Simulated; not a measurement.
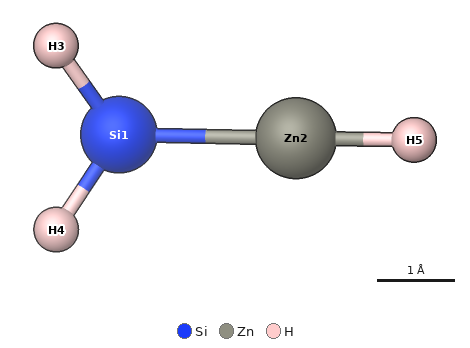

Figure 1. The structure as given in the input (ball-and-stick view, seen on its broad side; atoms are numbered from 1 in the order of the input). Sticks mark near contacts. Bond lengths as drawn: H–Si 1.49 Å, H–Zn 1.55 Å and Si–Zn 2.34 Å.

ZnSiH3: single-point calculation

- system: ZnSiH3, multiplicity 2, SMILES [SiH2][ZnH]
- method: UKS wB97M-V/def2-TZVPP

The geometry is a minimum found at another level. The geometry comes from this level: PBE0-D4/def2-TZVP.

What the program printed:
```
Functional definition: wB97M-V
  name "wB97M-V"
  cite "Mardirossian & Head-Gordon, J. Chem. Phys. 144, 214110 (2016) doi:10.1063/1.4952647"
  cite "Becke, J. Chem. Phys. 107, 8554 (1997) doi:10.1063/1.475007"
  cite "Vydrov & Van Voorhis, J. Chem. Phys. 133, 244103 (2010) doi:10.1063/1.3521275"
  # Of w^i u^j: cxij and so on, Table III.
  parameter omega = 0.3/bohr
  parameter cx = 0.15
  parameter cx01 = 1.007
  parameter cx10 = 0.259
  parameter css00 = 0.443
  parameter css04 = -1.437
  parameter css10 = -4.535
  parameter css20 = -3.390
  parameter css43 = 4.278
  parameter cos00 = 1.000
  parameter cos10 = 1.358
  parameter cos20 = 2.924
  parameter cos21 = -8.812
  parameter cos60 = -1.390
  parameter cos61 = 9.142
  parameter b = 6.0
  parameter c = 0.01
  gx(w, u) = 1 - cx + cx01*u + cx10*w
  gss(w, u) = css00 + css04*u^4 + css10*w + css20*w^2 + css43*w^4*u^3
  gos(w, u) = cos00 + cos10*w + (cos20 + cos21*u)*w^2 + (cos60 + cos61*u)*w^6
  exchange = spin_sum(e_x_unif_sr(omega)*gx(b97_w, b97_u_x)) + cx*exact_x_sr(omega) + exact_x_lr(omega)
  correlation = spin_sum(e_c_pw_mod_same_spin*gss(b97_w, b97_u_same))
      + integral(e_c_pw_mod_opposite_spin*gos(b97_w_opposite, b97_u_opposite)) + vv10(b, c)
1004 factors; their error is unknown
183 factors; integrals over basis functions are off by at most 2.6e-5 eV
mean field evaluation 1: about -56340.1319 eV, gradient 2.1e1 eV
mean field evaluation 2: about -56339.8171 eV, gradient 3.3e1 eV
mean field evaluation 4: about -56341.1999 eV, gradient 8.2e-1 eV
mean field evaluation 8: about -56341.2559 eV, gradient 9.4e-2 eV
mean field evaluation 16: about -56341.2561 eV, gradient 1.7e-4 eV
mean field -56341.25611455 eV, -2070.5029727346 hartree, gradient 2.4e-5 eV, S^2 0.752591; 0 other end points of the search recorded, 0 dependent functions left out
reference -56341.25616410 eV, -2070.5029745557 hartree; 24, 23 occupied and 124, 125 virtual orbitals, 1004 factors
Total energy: -56341.25616410 eV, -2070.5029745557 hartree
```

This output came from the following input.

Input:
```yaml
crystal:
  periodic: [false, false, false]
  atoms:
    - {symbol: Si, position_ang: [-0.263688, -0.900858, -0.151228]}
    - {symbol: Zn, position_ang: [0.555817, 1.287927, -0.108318]}
    - {symbol: H, position_ang: [-1.714922, -1.171422, -0.353039]}
    - {symbol: H, position_ang: [0.288680, -1.940503, 0.762227]}
    - {symbol: H, position_ang: [1.134113, 2.724846, -0.149652]}
basis:
  gaussian: {orbitals: def2-TZVPP}
magnetization: {spin_polarized: true, initial_magnetization: 1}
hamiltonian: {xc: {name: wB97M-V}}
```

Command:
```bash
dft run in.yaml --threads 2 --pin off --events-out ev --progress --plain --max-ram 4352MiB
```

Summary:

- outcome: converged
- total energy: −56341.2562 eV
- ⟨S²⟩: 0.753
- SCF solution under orbital rotations: stable
- hardware: 2 threads of Arm Neoverse V2, 23 GiB of memory available, shared host
- wall time: 11 s (CPU time 20 s)
- peak memory: 0.56 GiB
